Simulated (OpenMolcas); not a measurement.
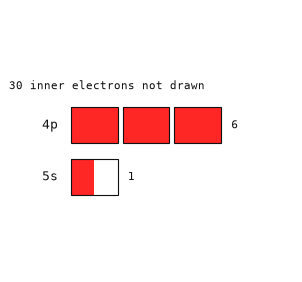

*The outer shells of the leading configuration of the lowest level: a box for each of the 2l + 1 orbitals, shaded by the share of the shell that is filled, with the electron count at the right.*

Multiconfigurational calculation, with input and output: Sr⁺

System: Sr⁺.
Method: state-averaged CASSCF, active space 1 electron in the shells 4d 5s 5p, basis ANO-R3, X2C scalar Hamiltonian, spin-orbit coupling by RASSI with atomic mean-field integrals (OpenMolcas).

## Input file
```
&GATEWAY
Coord
1

Sr 0.0 0.0 0.0
Basis=ANO-R3
Group=XYZ
NoMove
AngMom=0.0 0.0 0.0
AMFI
&SEWARD
&RASSCF
FileOrb=start.orb
Symmetry=1
Spin=2
nActEl=1 0 0
Inactive=9 9
Ras2=6 3
CIRoot=6 6 1
SDav=6
CIMx=300
Iter=120 100
PrWF=0.3
OrbListing=Nothing
MaxOrb=0
Atom
>>> COPY $Project.JobIph JOB001
&RASSCF
FileOrb=start.orb
Symmetry=2
Spin=2
nActEl=1 0 0
Inactive=9 9
Ras2=6 3
CIRoot=3 3 1
SDav=3
CIMx=300
Iter=120 100
PrWF=0.3
OrbListing=Nothing
MaxOrb=0
Atom
>>> COPY $Project.JobIph JOB002
&RASSI
NrOfJobIphs=2 6 3
1 2 3 4 5 6
1 2 3
IphNames
JOB001
JOB002
EJob
SpinOrbit
DIPRint=1.0
SOCoupling=1000.0
Subsets=2
MEES
Property=10
'ANGMOM' 1 'ANGMOM' 2 'ANGMOM' 3 'MLTPL  1' 1 'MLTPL  1' 2 'MLTPL  1' 3
'AMFI' 1 'AMFI' 2 'AMFI' 3 'MLTPL  2' 6
SOProperty=3
'ANGMOM' 1 'ANGMOM' 2 'ANGMOM' 3
```

The file start.orb holds starting orbitals from an earlier step. A driver script formed the levels outside the program, from RASSI's spin-orbit matrix and the active-space energies, averaged over the components of each term or state.

Hardware: 1 thread of Intel Xeon (Granite Rapids), 64 GiB of memory available, shared host.

Run as:
```bash
OMP_NUM_THREADS=1 MOLCAS_MEM=2252 MOLCAS_PROJECT=a pymolcas a.inp > a.log  # once for each step of the input, in one work folder
```

## Output (extracts)
```
--- SEWARD ---
Basis set label: SR.ANO-R...8S6P5D3F2G.

      Electronic valence basis set:
      ------------------
      Associated Effective Charge  38.000000 au
      Associated Actual Charge     38.000000 au
      Nuclear Model: Finite nucleus - Gaussian distribution
        Gaussian exponent, Xi/bohr**(-2):  2.28394E+08

      Shell  nPrim  nBasis  Cartesian Spherical Contaminant
         s      22       8        X
         p      15       6        X
         d      10       5                 X
         f       6       3                 X
         g       4       2                 X
                  Relativistic X2C integrals
                  Atomic mean-field integrals
--- RASSCF ---
Wave function specifications:
      -----------------------------

      Number of closed shell electrons          36
      Number of electrons in active shells       1
      Max number of holes in RAS1 space          0
      Max nr of electrons in RAS3 space          0
      Number of inactive orbitals               18
      Number of active orbitals                  9
      Number of secondary orbitals              63
      Spin quantum number                      0.5
      State symmetry                             1
Orbital specifications:
      -----------------------

      Symmetry species                           1   2
                                                ag  au
      Frozen orbitals                            0   0
      Inactive orbitals                          9   9
      Active orbitals                            6   3
      RAS1 orbitals                              0   0
      RAS2 orbitals                              6   3
      RAS3 orbitals                              0   0
      Secondary orbitals                        36  27
      Deleted orbitals                           0   0
      Number of basis functions                 51  39
      Number of CSFs                             6
      Number of root(s) required                 6
      Iter CI   SX   CI       RASSCF       Energy    max ROT     max BLB   max BLB  Level Ln srch  Step   QN
          iter iter root      energy       change     param      element    value   shift minimum  type update
 Nr of preliminary CI iterations:   1
 ###############################################################################
 ###############################################################################
 ###                                                                         ###
 ###                                                                         ###
 ###    WARNING: Problems in orbital optimization.                           ###
 ###                                                                         ###
 ###                                                                         ###
 ###############################################################################
 ###############################################################################
  Warning: In symmetry  2, orbital p=  10 has diagonal density matrix element D(p,p) close to zero. D(p,p)=  0.000000E+00
  Warning: In symmetry  2, orbital p=  11 has diagonal density matrix element D(p,p) close to zero. D(p,p)=  0.000000E+00
        ...
  Warning: In symmetry  2, orbital p=  10 has diagonal density matrix element D(p,p) close to zero. D(p,p)=  0.000000E+00
  Warning: In symmetry  2, orbital p=  11 has diagonal density matrix element D(p,p) close to zero. D(p,p)=  0.000000E+00
  Warning: In symmetry  2, orbital p=  12 has diagonal density matrix element D(p,p) close to zero. D(p,p)=  0.000000E+00
        4   1    3    0  -177.11029503   -1.68E-11  -6.02E-06    7  12 2  6.65E-07   0.50   0.00    SX    NO
      Convergence after  4 iterations
        5   1    3    0  -177.11029503   -9.55E-12  -6.02E-06   15  16 1 -3.78E-07   0.50   0.00    SX    NO
      Natural orbitals and occupation numbers for root  1
      sym 1:   0.000000   0.000000   0.000000  -0.000000   0.000000   1.000000
      sym 2:   0.000000   0.000000   0.000000
      Natural orbitals and occupation numbers for root  2
      sym 1:   1.000000   0.000000  -0.000000   0.000000   0.000000   0.000000
      sym 2:   0.000000   0.000000   0.000000
      Natural orbitals and occupation numbers for root  3
      sym 1:  -0.000000   0.000000   0.000000   1.000000   0.000000   0.000000
      sym 2:   0.000000   0.000000   0.000000
::    RASSCF root number  1 Total energy:  -3177.17295394
::    RASSCF root number  2 Total energy:  -3177.09776325
::    RASSCF root number  3 Total energy:  -3177.09776325
::    RASSCF root number  4 Total energy:  -3177.09776325
::    RASSCF root number  5 Total energy:  -3177.09776325
::    RASSCF root number  6 Total energy:  -3177.09776325
--- RASSCF ---
Wave function specifications:
      -----------------------------

      Number of closed shell electrons          36
      Number of electrons in active shells       1
      Max number of holes in RAS1 space          0
      Max nr of electrons in RAS3 space          0
      Number of inactive orbitals               18
      Number of active orbitals                  9
      Number of secondary orbitals              63
      Spin quantum number                      0.5
      State symmetry                             2
Orbital specifications:
      -----------------------

      Symmetry species                           1   2
                                                ag  au
      Frozen orbitals                            0   0
      Inactive orbitals                          9   9
      Active orbitals                            6   3
      RAS1 orbitals                              0   0
      RAS2 orbitals                              6   3
      RAS3 orbitals                              0   0
      Secondary orbitals                        36  27
      Deleted orbitals                           0   0
      Number of basis functions                 51  39
      Number of CSFs                             3
      Number of root(s) required                 3
      Iter CI   SX   CI       RASSCF       Energy    max ROT     max BLB   max BLB  Level Ln srch  Step   QN
          iter iter root      energy       change     param      element    value   shift minimum  type update
 Nr of preliminary CI iterations:   1
 ###############################################################################
 ###############################################################################
 ###                                                                         ###
 ###                                                                         ###
 ###    WARNING: Problems in orbital optimization.                           ###
 ###                                                                         ###
 ###                                                                         ###
 ###############################################################################
 ###############################################################################
  Warning: In symmetry  1, orbital p=  10 has diagonal density matrix element D(p,p) close to zero. D(p,p)=  0.000000E+00
  Warning: In symmetry  1, orbital p=  11 has diagonal density matrix element D(p,p) close to zero. D(p,p)=  0.000000E+00
        ...
  Warning: In symmetry  1, orbital p=  13 has diagonal density matrix element D(p,p) close to zero. D(p,p)=  0.000000E+00
  Warning: In symmetry  1, orbital p=  14 has diagonal density matrix element D(p,p) close to zero. D(p,p)=  0.000000E+00
  Warning: In symmetry  1, orbital p=  15 has diagonal density matrix element D(p,p) close to zero. D(p,p)=  0.000000E+00
        4   1    2    0  -177.05537446   -2.27E-12  -1.74E-07   12  15 2 -7.95E-08   0.50   0.00    SX    NO
      Convergence after  4 iterations
        5   1    2    0  -177.05537446   -2.73E-12  -1.74E-07   12  18 2 -5.77E-08   0.50   0.00    SX    NO
      Natural orbitals and occupation numbers for root  1
      sym 1:   0.000000   0.000000   0.000000   0.000000   0.000000   0.000000
      sym 2:   1.000000  -0.000000   0.000000
      Natural orbitals and occupation numbers for root  2
      sym 1:   0.000000   0.000000   0.000000   0.000000   0.000000   0.000000
      sym 2:  -0.000000   1.000000   0.000000
      Natural orbitals and occupation numbers for root  3
      sym 1:   0.000000   0.000000   0.000000   0.000000   0.000000   0.000000
      sym 2:   0.000000   0.000000   1.000000
::    RASSCF root number  1 Total energy:  -3177.05537446
::    RASSCF root number  2 Total energy:  -3177.05537446
::    RASSCF root number  3 Total energy:  -3177.05537446
--- RASSI ---
SPIN-FREE ENERGIES:
  (Shifted by EMIN (a.u.) =      -3177.1729539434)

 SF State       Relative EMIN(au)   Rel lowest level(eV)    D:o, cm**(-1)      L_eff

     1             0.0000000000        0.0000000000              0.0000         0.0
     2             0.0751906965        2.0460430848          16502.4504         2.0
     3             0.0751906965        2.0460430848          16502.4504         2.0
     4             0.0751906965        2.0460430848          16502.4504         2.0
     5             0.0751906965        2.0460430848          16502.4504         2.0
     6             0.0751906965        2.0460430848          16502.4504         2.0
     7             0.1175794848        3.1995007766          25805.7141         1.0
     8             0.1175794848        3.1995007766          25805.7141         1.0
     9             0.1175794848        3.1995007766          25805.7141         1.0
     Dipole printing threshold changed to   1.00000000E+00

++ Dipole transition strengths (spin-free states):
   -----------------------------------------------
     for osc. strength at least  1.00000000E+00

  ( Max oscillator strength is only   0.42520443902520394      )
--
Eigenvalues of complex Hamiltonian:
   -----------------------------------
  (Shifted by EMIN (a.u.) =      -3177.1729539434)

 SO State       Relative EMIN(au)   Rel lowest level(eV)    D:o, cm**(-1)     J-value

     1             0.0000000000        0.0000000000              0.0000         0.4
     2             0.0000000000        0.0000000000              0.0000         0.4
     3             0.0744004420        2.0245391631          16329.0096         1.1
     4             0.0744004420        2.0245391631          16329.0096         0.9
     5             0.0744004420        2.0245391631          16329.0096         1.3
     6             0.0744004420        2.0245391631          16329.0096         1.2
     7             0.0757175329        2.0603790326          16618.0776         1.3
     8             0.0757175329        2.0603790326          16618.0776         2.2
     9             0.0757175329        2.0603790326          16618.0776         1.3
    10             0.0757175329        2.0603790326          16618.0776         2.3
    11             0.0757175329        2.0603790326          16618.0776         2.3
    12             0.0757175329        2.0603790326          16618.0776         2.2
    13             0.1152304173        3.1355793924          25290.1534         0.4
    14             0.1152304173        3.1355793924          25290.1534         0.4
    15             0.1187540186        3.2314614688          26063.4945         1.4
    16             0.1187540186        3.2314614688          26063.4945         1.4
    17             0.1187540186        3.2314614688          26063.4945         0.8
    18             0.1187540186        3.2314614688          26063.4945         0.8
Weights of the five most important spin-orbit-free states for each spin-orbit state.

 SO State  Total energy (au)           Spin-free states, spin, and weights
 -------------------------------------------------------------------------------------------------------
    1         0.000000       1 0.5  1.0000    9 0.5  0.0000    8 0.5  0.0000    7 0.5  0.0000    6 0.5  0.0000
    2         0.000000       1 0.5  1.0000    9 0.5  0.0000    8 0.5  0.0000    7 0.5  0.0000    6 0.5  0.0000
    3         0.074400       4 0.5  0.3314    5 0.5  0.2505    6 0.5  0.2350    2 0.5  0.1374    3 0.5  0.0457
    4         0.074400       6 0.5  0.3389    2 0.5  0.3386    3 0.5  0.1819    4 0.5  0.1355    5 0.5  0.0051
    5         0.074400       3 0.5  0.3509    2 0.5  0.3031    5 0.5  0.1966    4 0.5  0.0756    6 0.5  0.0738
    6         0.074400       5 0.5  0.3478    4 0.5  0.2574    3 0.5  0.2215    6 0.5  0.1523    2 0.5  0.0209
    7         0.075718       6 0.5  0.5887    2 0.5  0.1659    4 0.5  0.1393    3 0.5  0.0709    5 0.5  0.0352
    8         0.075718       2 0.5  0.4255    3 0.5  0.3786    4 0.5  0.1883    6 0.5  0.0044    5 0.5  0.0032
    9         0.075718       6 0.5  0.5792    4 0.5  0.1820    2 0.5  0.1276    3 0.5  0.0857    5 0.5  0.0255
   10         0.075718       5 0.5  0.5606    3 0.5  0.2181    4 0.5  0.2016    2 0.5  0.0115    6 0.5  0.0081
   11         0.075718       5 0.5  0.5628    4 0.5  0.2732    3 0.5  0.1480    2 0.5  0.0085    6 0.5  0.0076
   12         0.075718       2 0.5  0.4610    3 0.5  0.2986    4 0.5  0.2157    5 0.5  0.0127    6 0.5  0.0120
```

## Spin-orbit levels, grouped by J and assigned

| Configuration | Level | E (cm⁻¹) | LS purity (%) | Landé g |
| --- | --- | --- | --- | --- |
| 5s | ²S₁/₂ | 0 | 100 | 2.002 |
| 4d | ²D₃/₂ | 16,330 | 100 | 0.800 |
| 4d | ²D₅/₂ | 16,620 | 100 | 1.200 |
| 5p | ²P°₁/₂ | 25,290 | 100 | 0.666 |
| 5p | ²P°₃/₂ | 26,060 | 100 | 1.334 |

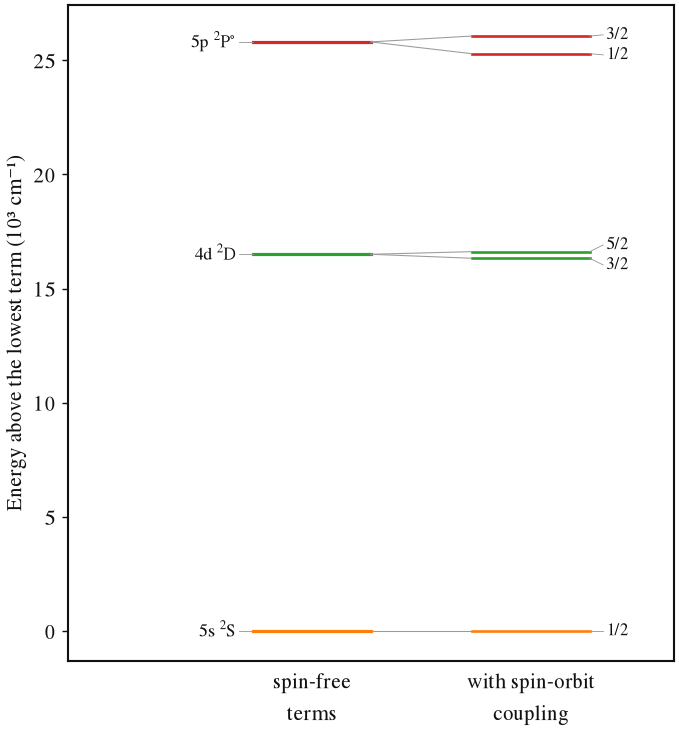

*Terms of Sr⁺ (strontium, Z = 38) without and with spin-orbit coupling; numbers at the right are J.*

5s ²S (at 0) gives the one level J = 1/2; 4d ²D (at 16,500 cm⁻¹) splits over 289 cm⁻¹ into J = 3/2, 5/2 from the bottom up (normal); 5p ²P° (at 25,800 cm⁻¹) splits over 773 cm⁻¹ into J = 1/2, 3/2 from the bottom up (normal). The ground level lies 0 below the lowest term.

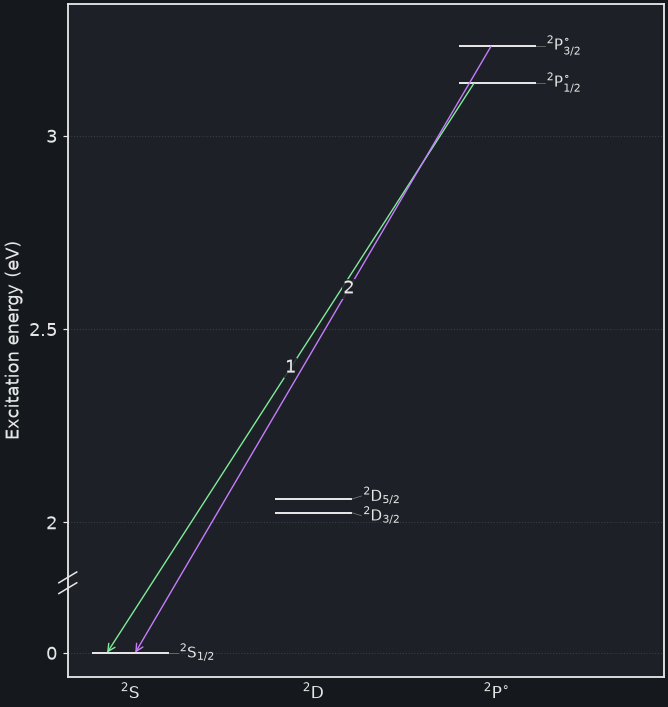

*Levels of Sr II with 2 numbered transitions. Rates are at computed energies.*

| No. | Upper | Lower | Type | λ (vacuum) | A (s⁻¹) |
| --- | --- | --- | --- | --- | --- |
| 1 | 5p ²P°₁/₂ | 5s ²S₁/₂ | E1 | 395 nm | 1.8×10⁸ |
| 2 | 5p ²P°₃/₂ | 5s ²S₁/₂ | E1 | 384 nm | 1.9×10⁸ |

Line 2 has the largest rate; it falls in the visible region.

## Results in brief

| quantity | value |
| --- | --- |
| outcome | converged |
| lowest level | 5s ²S₁/₂ |
| first excited level | 4d ²D₃/₂, 16,329 cm⁻¹ (measured: 14,556) |
| energy of the lowest spin-free term | −3177.17295 hartree |
| energy of the lowest spin-orbit level | −3177.17295 hartree |
| largest spread among components of a term | 0.0 cm⁻¹ |
| wall time | 8.5 s |

## Remarks

To bear in mind: only configurations of the active space are included.
